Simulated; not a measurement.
## ZnS (F-43m) under biaxial strain in the (111) plane

Aim: how do the optical modes of ZnS (F-43m) shift and split under this strain?

Calculated with an electronic-structure code; DFT LDA, scalar-relativistic, plane waves, PAW; PAW set soft_1.

The database entry behind the starting cell differs from later determinations by our own check (about 0.1 % short), so it need not match the best structure at ambient conditions.

### 1. Starting point

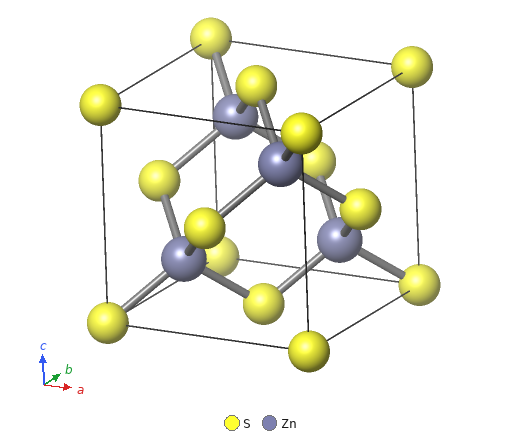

The cell as given, slightly off an axis (sulfur yellow, zinc blue). This picture shows the conventional cell, with its axes. Bonds to atoms that aren't drawn are left out. Some periodic images of atoms are drawn too.

### 2. Bringing the structure to rest

Harmonic phonons are second derivatives at a point where the forces vanish, and they are wanted at zero stress, so atoms and cell are relaxed first.

input.yaml

```yaml
crystal:
  lattice:
    - [0.0, 2.702, 2.702]
    - [2.702, 0.0, 2.702]
    - [2.702, 2.702, 0.0]
  atoms:
    - { symbol: S, position: [0.0, 0.0, 0.0] }
    - { symbol: Zn, position: [0.75, 0.75, 0.75] }
kpoints:
  mp_grid: { grid: [10, 10, 10] }
hamiltonian:
  xc: lda
  pseudopotentials: { kind: paw, paw: { folder: soft_1 }, xc_functional: pbe }
scf:
  occupations: { method: gaussian, width: 0.02 }
output:
  forces: true
  stress: true
  eigenvalues: true
  write_density: true
  write_potential: true
  elf: true
  volumetric_format: npy
relax:
  adjacent_minimum: "off"
  f_tol: 0.005
  max_steps: 80
  cell: { stress_tol: 0.05 }
```

Launch:

```sh
$ dft run input.yaml --threads 4 --pin off --max-ram 10240MiB --backend cpu --events-out ev --progress --plain --runs-dir out
```

Numbers of over 12 decimals in the logs are rounded to 6 here.

The program printed:

```text
Engine: dft, aarch64-unknown-linux-gnu
Pseudopotentials: kind: paw
Pseudopotential: S, paw, valence charge 6, recommended cutoff 420 eV (normal), soft_1/S.paw
Pseudopotential: Zn, paw, valence charge 12, recommended cutoff 420 eV (normal), soft_1/Zn.paw
Functional definition: SPW92
  exchange = slater_x
  correlation = pw_c
Crystal: 2 atoms, lattice volume = 39.454 Å³
Basis set: ecut = 420 eV, 749 PW (Γ)
Bands: 13, of which v1, the nominal top of the filled ones, is band 9 counted from 1 (8 counted from 0)
Symmetry: 24 space group operations
Space group: F-43m (ITA 216), of the structure as read, at distance tolerance 3.4e-5 Å
k-points: 47 of 1000 (time reversal used)
Non-local potential: S, projectors of the file, l = 0: 2, l = 1: 2, l = 2: 1
Non-local potential: Zn, projectors of the file, l = 0: 2, l = 1: 2, l = 2: 3, l = 3: 1
PAW form: soft (Blöchl's): semilocal exchange-correlation on the pseudo side does not see the compensation charge
PAW frozen core: S, regenerated for the run's functional, and the local potential with it (the file was generated under x = pbe(κ = 0.804, μ = 0.219515), c = pbe(β = 0.066725))
PAW frozen core: Zn, regenerated for the run's functional, and the local potential with it (the file was generated under x = pbe(κ = 0.804, μ = 0.219515), c = pbe(β = 0.066725))
PAW one-centre angular grid: S, 110 points (default); XC on 64 Gauss nodes
PAW one-centre angular grid: Zn, 590 points (default); XC on 64 Gauss nodes
Initial density: superposition of atomic densities (chi_scale 0.1, normalization cell, long waves kept (reshape's long-wave potential 0.00 eV rms))
Initial wavefunctions: pseudopotential atomic-orbital guess
Functional: x = slater, c = lda
SCF iter   1: F=—  HF=-4117.509465 eV  |F-HF|=—  |Δ(HF+E_count)|=         —  Δρ=3.81e-2  dr2=3.36e-1  ethr=3.10e-3  ⟨swp⟩=6.5  Hψ=4482  notcnv=0
preconditioner: auto → none  [insulator: Δε(μ)=2.092 eV  Ē_g=12.511 eV  σ=0.020 eV  W_gap=1.00  n_scr=14 (ndim 8)  ℏωp=25.1 eV  f_vac=0.000  D(μ)=0.00/eV (n_scr^D=0)  ε∞_Penn≈5.0]
SCF iter   2: F=—  HF=-4117.425619 eV  |F-HF|=—  |Δ(HF+E_count)|=   8.38e-2  Δρ=1.42e-2  dr2=4.22e-2  ethr=1.87e-3  ⟨swp⟩=2.0  Hψ=1551  notcnv=0
SCF iter   3: F=—  HF=-4117.412497 eV  |F-HF|=—  |Δ(HF+E_count)|=   1.31e-2  Δρ=9.45e-3  dr2=1.72e-2  ethr=2.34e-4  ⟨swp⟩=2.0  Hψ=1185  notcnv=0
SCF iter   4: F=—  HF=-4117.408094 eV  |F-HF|=—  |Δ(HF+E_count)|=   4.40e-3  Δρ=2.09e-3  dr2=1.20e-3  ethr=9.58e-5  ⟨swp⟩=2.0  Hψ=1542  notcnv=0
SCF iter   5: F=—  HF=-4117.407970 eV  |F-HF|=—  |Δ(HF+E_count)|=   1.24e-4  Δρ=6.15e-4  dr2=8.33e-5  ethr=6.67e-6  ⟨swp⟩=2.4  Hψ=1074  notcnv=0
SCF iter   6: F=—  HF=-4117.407989 eV  |F-HF|=—  |Δ(HF+E_count)|=   1.82e-5  Δρ=9.31e-5  dr2=1.46e-6  ethr=4.63e-7  ⟨swp⟩=2.3  Hψ=1016  notcnv=0
SCF iter   7: F=-4117.407988 eV  HF=-4117.407988 eV  |F-HF|=1.40e-8  |Δ(HF+E_count)|=   1.21e-7  Δρ=8.63e-6  dr2=2.01e-8  ethr=5.56e-10  ⟨swp⟩=9.0  Hψ=5242  notcnv=0
SCF 1 converged in 7 iterations: F = -4117.407988 eV  dr2 = 2.01e-8
  greatest PAW one-centre occupation: 0.984 electrons in one spin orbital (limit 2), on the Zn atom at site 1 (counted from 0), in its partial waves of l = 2
relax step   1: F+E_penalty+E_count = -4117.40798838 eV  Δ(F+E_penalty+E_count) = +0.000e0 eV  max|allowed force component| = 2.035e-16 eV/Å  Δτ_max = 0.0000 Å  P = -4.555 GPa  Ω = 39.454 Å³  (7 SCF iters, dr2 threshold 1.00e-7 eV, accepted)
Crystal: 2 atoms, lattice volume = 38.079 Å³
Basis set: ecut = 420 eV, 725 PW (Γ)
Initial density: handed on by an earlier stage of this run
Initial wavefunctions: those handed on with the density
iter 1 solved again at ethr=6.43e-6 eV; its pass at ethr=3.10e-3 eV (dr2=1.16e-3 eV) is discarded
SCF iter   1: F=—  HF=-4117.437456 eV  |F-HF|=—  |Δ(HF+E_count)|=         —  Δρ=1.64e-3  dr2=1.12e-3  ethr=6.43e-6  ⟨swp⟩=2.0  Hψ=5284  notcnv=0
preconditioner: auto → none  [insulator: Δε(μ)=2.018 eV  Ē_g=12.301 eV  σ=0.020 eV  W_gap=1.00  n_scr=14 (ndim 8)  ℏωp=25.5 eV  f_vac=0.010  D(μ)=0.00/eV (n_scr^D=0)  ε∞_Penn≈5.3]
SCF iter   2: F=—  HF=-4117.437125 eV  |F-HF|=—  |Δ(HF+E_count)|=   3.31e-4  Δρ=6.39e-4  dr2=1.67e-4  ethr=6.21e-6  ⟨swp⟩=2.7  Hψ=1170  notcnv=0
SCF iter   3: F=—  HF=-4117.437091 eV  |F-HF|=—  |Δ(HF+E_count)|=   3.44e-5  Δρ=4.96e-4  dr2=4.81e-5  ethr=9.30e-7  ⟨swp⟩=2.0  Hψ=987  notcnv=0
SCF iter   4: F=—  HF=-4117.437075 eV  |F-HF|=—  |Δ(HF+E_count)|=   1.59e-5  Δρ=8.23e-5  dr2=1.80e-6  ethr=2.67e-7  ⟨swp⟩=2.1  Hψ=917  notcnv=0
SCF iter   5: F=-4117.437075 eV  HF=-4117.437075 eV  |F-HF|=2.13e-8  |Δ(HF+E_count)|=   3.30e-7  Δρ=2.27e-5  dr2=8.19e-8  ethr=1.11e-9  ⟨swp⟩=7.8  Hψ=4495  notcnv=0
SCF 2 converged in 5 iterations: F = -4117.437075 eV  dr2 = 8.19e-8
  greatest PAW one-centre occupation: 0.983 electrons in one spin orbital (limit 2), on the Zn atom at site 1 (counted from 0), in its partial waves of l = 2
relax step   2: F+E_penalty+E_count = -4117.43707470 eV  Δ(F+E_penalty+E_count) = -2.909e-2 eV  max|allowed force component| = 6.939e-17 eV/Å  Δτ_max = 0.0000 Å  P = -2.026 GPa  Ω = 38.079 Å³  energy of the carried Pulay correction = +4.901e-4 eV  (5 SCF iters, dr2 threshold 2.00e-7 eV, accepted)
Crystal: 2 atoms, lattice volume = 37.045 Å³
iter 1 solved again at ethr=4.54e-6 eV; its pass at ethr=3.10e-3 eV (dr2=8.18e-4 eV) is discarded
SCF iter   1: F=—  HF=-4117.443652 eV  |F-HF|=—  |Δ(HF+E_count)|=         —  Δρ=1.40e-3  dr2=7.64e-4  ethr=4.54e-6  ⟨swp⟩=2.0  Hψ=5318  notcnv=0
preconditioner: auto → none  [insulator: Δε(μ)=2.139 eV  Ē_g=12.442 eV  σ=0.020 eV  W_gap=1.00  n_scr=14 (ndim 8)  ℏωp=25.9 eV  f_vac=0.009  D(μ)=0.00/eV (n_scr^D=0)  ε∞_Penn≈5.3]
SCF iter   2: F=—  HF=-4117.443431 eV  |F-HF|=—  |Δ(HF+E_count)|=   2.21e-4  Δρ=5.64e-4  dr2=1.19e-4  ethr=4.24e-6  ⟨swp⟩=2.5  Hψ=1145  notcnv=0
SCF iter   3: F=—  HF=-4117.443408 eV  |F-HF|=—  |Δ(HF+E_count)|=   2.39e-5  Δρ=4.11e-4  dr2=3.20e-5  ethr=6.60e-7  ⟨swp⟩=2.0  Hψ=987  notcnv=0
SCF iter   4: F=—  HF=-4117.443397 eV  |F-HF|=—  |Δ(HF+E_count)|=   1.03e-5  Δρ=7.12e-5  dr2=1.32e-6  ethr=1.78e-7  ⟨swp⟩=2.1  Hψ=905  notcnv=0
SCF iter   5: F=-4117.443397 eV  HF=-4117.443397 eV  |F-HF|=2.07e-8  |Δ(HF+E_count)|=   1.55e-7  Δρ=1.87e-5  dr2=5.33e-8  ethr=1.11e-9  ⟨swp⟩=11.2  Hψ=5292  notcnv=0
SCF 3 converged in 5 iterations: F = -4117.443397 eV  dr2 = 5.33e-8
relax step   3: F+E_penalty+E_count = -4117.44339709 eV  Δ(F+E_penalty+E_count) = -6.322e-3 eV  max|allowed force component| = 4.163e-17 eV/Å  Δτ_max = 0.0000 Å  P = +0.243 GPa  Ω = 37.045 Å³  energy of the carried Pulay correction = +8.705e-4 eV  (5 SCF iters, dr2 threshold 2.00e-7 eV, accepted)
[...]
relax step   4: F+E_penalty+E_count = -4117.44343482 eV  Δ(F+E_penalty+E_count) = -3.773e-5 eV  max|allowed force component| = 7.286e-17 eV/Å  Δτ_max = 0.0000 Å  P = -0.011 GPa  Ω = 37.153 Å³  energy of the carried Pulay correction = +8.302e-4 eV  (4 SCF iters, dr2 threshold 1.48e-7 eV, accepted)
Initial wavefunctions: pseudopotential atomic-orbital guess (no wavefunctions were taken with the density)
iter 1 solved again at ethr=2.32e-7 eV; its pass at ethr=3.10e-3 eV (dr2=4.18e-5 eV) is discarded
SCF iter   1: F=—  HF=-4117.442610 eV  |F-HF|=—  |Δ(HF+E_count)|=         —  Δρ=1.22e-4  dr2=1.54e-6  ethr=2.32e-7  ⟨swp⟩=3.3  Hψ=6448  notcnv=0
preconditioner: auto → none  [insulator: Δε(μ)=2.119 eV  Ē_g=12.431 eV  σ=0.020 eV  W_gap=1.00  n_scr=14 (ndim 8)  ℏωp=25.8 eV  f_vac=0.014  D(μ)=0.00/eV (n_scr^D=0)  ε∞_Penn≈5.3]
SCF iter   2: F=—  HF=-4117.442610 eV  |F-HF|=—  |Δ(HF+E_count)|=   3.06e-8  Δρ=1.25e-4  dr2=2.39e-6  ethr=8.56e-9  ⟨swp⟩=2.0  Hψ=991  notcnv=0
SCF iter   3: F=—  HF=-4117.442612 eV  |F-HF|=—  |Δ(HF+E_count)|=   1.09e-6  Δρ=1.07e-4  dr2=2.46e-6  ethr=8.56e-9  ⟨swp⟩=2.0  Hψ=987  notcnv=0
SCF iter   4: F=—  HF=-4117.442610 eV  |F-HF|=—  |Δ(HF+E_count)|=   1.21e-6  Δρ=3.82e-6  dr2=2.62e-9  ethr=8.56e-9  ⟨swp⟩=2.0  Hψ=987  notcnv=0
SCF iter   5: F=—  HF=-4117.442610 eV  |F-HF|=—  |Δ(HF+E_count)|=  3.34e-10  Δρ=1.26e-6  dr2=1.74e-10  ethr=1.46e-11  ⟨swp⟩=2.0  Hψ=1035  notcnv=0
SCF iter   6: F=-4117.442610 eV  HF=-4117.442610 eV  |F-HF|=1.82e-12  |Δ(HF+E_count)|=  3.64e-11  Δρ=1.28e-7  dr2=1.79e-12  ethr=1.00e-12  ⟨swp⟩=6.6  Hψ=2934  notcnv=0
SCF 5 converged in 6 iterations: F = -4117.442610 eV  dr2 = 1.79e-12
relax step   5: F+E_penalty+E_count = -4117.44261035 eV  Δ(F+E_penalty+E_count) = +8.245e-4 eV  max|allowed force component| = 7.170e-17 eV/Å  Δτ_max = 0.0000 Å  P = -0.013 GPa  Ω = 37.153 Å³  stress off target by 1.30e-2 GPa  SCF on the basis re-selected at this cell (its energy is not comparable with the rows above)  (6 SCF iters)
basis re-selected at this cell: Δ(F+E_penalty+E_count) = +8.245e-4 eV, ΔP = -0.002 GPa vs the last step (what re-selecting the basis moved, of the pressure what is left beyond the Pulay correction that the steps carried, after the strain that the cell walked since its last selection, with what the two solves' SCF thresholds leave and, on support functions, any second-order correction that the steps lacked; it is no m [...]
SCF converged after 6 iterations
Free energy (F): -4117.442610 eV
Harris-Foulkes:  -4117.442610 eV  (|F-HF|=1.82e-12)
Internal energy: -4117.442610 eV  (E = F + TS)
E sigma→0 (E₀):  -4117.442610 eV
Fermi energy:    7.356606 eV
--- Per-component energies (eV) ---
  E_band       = 8.485703
  E_kinetic    = 255.847976
  E_local      = -2233.151891  (includes V_loc(G=0)·N_el)
  E_nonlocal   = 857.446237
  E_hartree    = 848.201187
  E_xc         = -166.838497
  E_vxc        = -135.718069  (∫ρ·V_xc dr)
  E_paw        = -2401.925804  (= ΣΔE_a)
  E_vpaw       = -432.340693  (= ΣTr[D̂ρ^β])
  E_aug_tail   = -0.000258  (compensation charges beyond the density's cutoff)
  E_ewald      = -1278.731900
  E_core_change = 1.710341  (= ΣΔE_core)
  E_smearing   = -0.000000  (= −TS)
  E_closure    = -0.000000  (closes the sum)
  Σ components = -4117.442610   (vs F -4117.442610, Δ=0.00e0)
--- Forces (eV/Å), atoms counted from 1 ---
  atom   1  S     -0.00000000     0.00000000     0.00000000
  atom   2  Zn     0.00000000    -0.00000000    -0.00000000
  max |Σ_I F_I| component: 1.73e-17 eV/Å
--- Stress (GPa, compression-positive) ---
       -0.012998      -0.000000      -0.000000
       -0.000000      -0.012998       0.000000
       -0.000000       0.000000      -0.012998
  P = ⅓ Tr σ = -0.0130 GPa (-0.130 kbar)
--- Band table (eV; the first three rows and the last of 47) ---
  k-point 0: bands = [... 5 lower, 0.1076, 6.2970, 6.2970, 6.2970, 8.4160, 12.4662, 12.4662, 12.4662]
  k-point 1: bands = [... 5 lower, 0.1059, 5.4422, 6.1863, 6.1863, 9.0502, 12.3935, 12.6515, 12.6515]
  k-point 2: bands = [... 5 lower, 0.1056, 3.9831, 5.9201, 5.9201, 9.6608, 12.7101, 13.0161, 13.0161]
  k-point 46: bands = [... 5 lower, 0.5599, 1.3271, 3.2442, 3.3322, 11.3858, 12.0512, 14.5971, 14.6987]
--- Relaxed structure (4 steps of the walk, 4 accepted, 1 SCFs on fresh bases) ---
  F+E_penalty+E_count = -4117.44261035 eV   max|allowed force component| = 7.170e-17 eV/Å   (the final SCF, on the basis selected at the relaxed cell)
  cell:  # Å, volume = 37.1531 Å³
    - [0, 2.648429, 2.648429]
    - [2.648429, 0, 2.648429]
    - [2.648429, 2.648429, 0]
  atoms:
    - { symbol: S, position: [0, 0, 0] }
    - { symbol: Zn, position: [0.750000, 0.750000, 0.750000] }
```

Elapsed: 3.9 s, on 4 threads of Arm Neoverse V2, shared host; peak memory 0.34 GiB; 14 s of CPU time.

The steps of the relaxation:

| step | energy less that of the first step (eV) | largest force component (eV/Å) | pressure (GPa) | volume (Å³) |
| --- | --- | --- | --- | --- |
| 1 | 0.0000 | 0.0000 | -4.55 | 39.45 |
| 2 | -0.0291 | 0.0000 | -2.03 | 38.08 |
| 3 | -0.0354 | 0.0000 | 0.24 | 37.04 |
| 4 | -0.0354 | 0.0000 | -0.01 | 37.15 |
| 5* | -0.0346 | 0.0000 | -0.01 | 37.15 |

Relaxation steps marked * repeat the geometry before them on a plane-wave basis chosen anew for their cell, so energy and pressure can jump there.

Forces are held to the 24 operations that the run works with; a distortion that breaks them can't arise in this run.

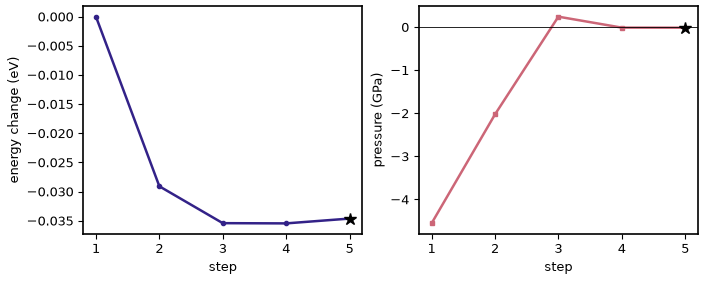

Energy and pressure along the relaxation. Stars mark steps on a basis chosen anew.

| conventional cell, symmetrised | before | after | change |
| --- | --- | --- | --- |
| a (Å) | 5.404 | 5.297 | -2.0 % |
| b (Å) | 5.404 | 5.297 | -2.0 % |
| c (Å) | 5.404 | 5.297 | -2.0 % |
| volume (Å³/atom) | 19.73 | 18.58 | -5.8 % |

Final coordinates:

```
S Zn
1.0
     0.00000    2.64843    2.64843
     2.64843    0.00000    2.64843
     2.64843    2.64843    0.00000
S Zn
1 1
Direct
  0.00000 0.00000 0.00000
  0.75000 0.75000 0.75000
```

This step gave:

- pressure: -0.01300 GPa
- gap on the k-mesh: 2.119 eV
- volume per atom: 18.58 Å³

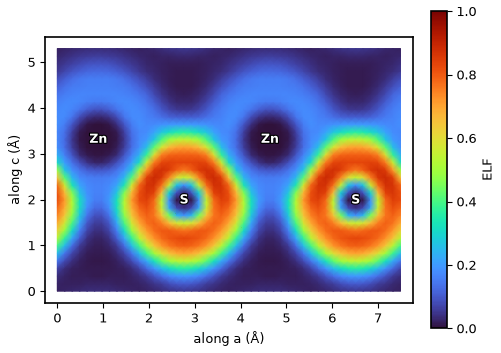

ELF in the ac plane of a cell with a along [110], b along [-110] and c along [001] of the cube at fractional y = 0.000, with atoms of S and Zn within 0.2 Å of it. It is the smooth field of the valence electrons, not physical close to the nuclei. The map starts off the cell's origin, so that atoms lie inside it.

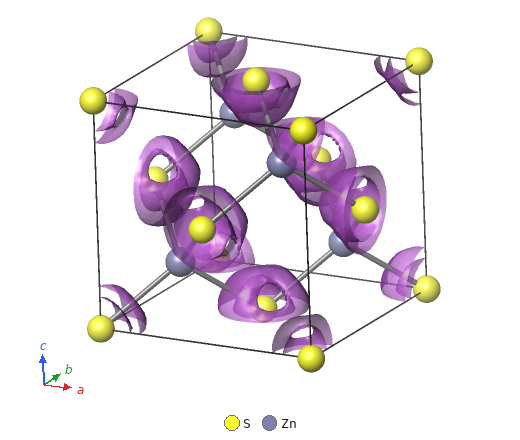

Surface of ELF = 0.8. Bonds to atoms that aren't drawn are left out.

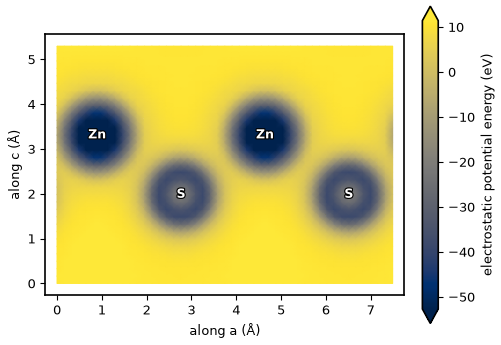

Electrostatic potential energy in the ac plane of a cell with a along [110], b along [-110] and c along [001] of the cube at fractional y = 0.000, with atoms of S and Zn within 0.2 Å of it. With pseudopotentials it is smooth inside the atoms' cores, unlike the true potential. The map starts off the cell's origin, so that atoms lie inside it.

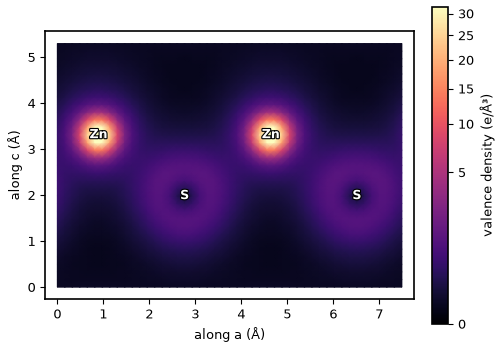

Valence density in the ac plane of a cell with a along [110], b along [-110] and c along [001] of the cube at fractional y = 0.000, with atoms of S and Zn within 0.2 Å of it. It is the smooth field of the valence electrons, not physical close to the nuclei. The map starts off the cell's origin, so that atoms lie inside it. The colour scale is stretched toward low values.

In this step the volume went from 19.73 to 18.58 Å³/atom.

### 3. Tight relaxation

Phonons need small forces and stress, so the relaxation is finished with tight tolerances on 12×12×12 k points.

input.yaml

```yaml
crystal:
  lattice:
    - [0.0, 2.6484291589, 2.6484291589]
    - [2.6484291589, 0.0, 2.6484291589]
    - [2.6484291589, 2.6484291589, 0.0]
  atoms:
    - { symbol: S, position: [0.0, 0.0, 0.0] }
    - { symbol: Zn, position: [0.75, 0.75, 0.75] }
kpoints:
  mp_grid: { grid: [12, 12, 12] }
hamiltonian:
  xc: lda
  pseudopotentials: { kind: paw, paw: { folder: soft_1 }, xc_functional: pbe }
scf:
  occupations: { method: fixed }
output:
  forces: true
  stress: true
  eigenvalues: true
relax:
  adjacent_minimum: "off"
  f_tol: 0.001
  max_steps: 60
  cell: { stress_tol: 0.01 }
```

The program printed:

```text
[...]
Crystal: 2 atoms, lattice volume = 37.153 Å³
Basis set: ecut = 420 eV, 725 PW (Γ)
Bands: 13, of which v1, the nominal top of the filled ones, is band 9 counted from 1 (8 counted from 0)
Symmetry: 24 space group operations
[...]
k-points: 72 of 1728 (time reversal used)
[...]
k-point 71: bands = [... 5 lower, 0.5833, 1.3201, 3.1883, 3.2863, 11.8024, 12.4468, 14.0808, 14.2587]
--- Relaxed structure (2 steps of the walk, 2 accepted, 1 SCFs on fresh bases) ---
[...]
cell:  # Å, volume = 37.1501 Å³
    - [0, 2.648358, 2.648358]
    - [2.648358, 0, 2.648358]
    - [2.648358, 2.648358, 0]
  atoms:
    - { symbol: S, position: [0, 0, 0] }
    - { symbol: Zn, position: [0.75, 0.75, 0.75] }
[key lines of the parts left out:]
SCF converged after 6 iterations
Free energy (F): -4117.442650 eV
Fermi energy:    6.298101 eV
P = ⅓ Tr σ = -0.0059 GPa (-0.059 kbar)
```

Elapsed: 3.2 s, on 4 threads; peak memory 0.35 GiB.

Little changed from the start: no atom moved by 0.005 Å and no cell edge by 0.1 %.

This step gave:

* pressure: -0.005863 GPa

The forces vanish by symmetry and the pressure is -0.006 GPa, within the tolerances set. The cell now holds 18.58 Å³/atom.

(Continued in part 2 of 3.)

[Logs are printed without paths, hosts, clocks, repeated set-up lines and the standing remarks that a program may print on its own settings, such as how far it seeks lower states.]

[Hosts, paths, dates, database ids (printed as entryN), source tags and the programs' standing remarks are cut or masked in the printed files.]
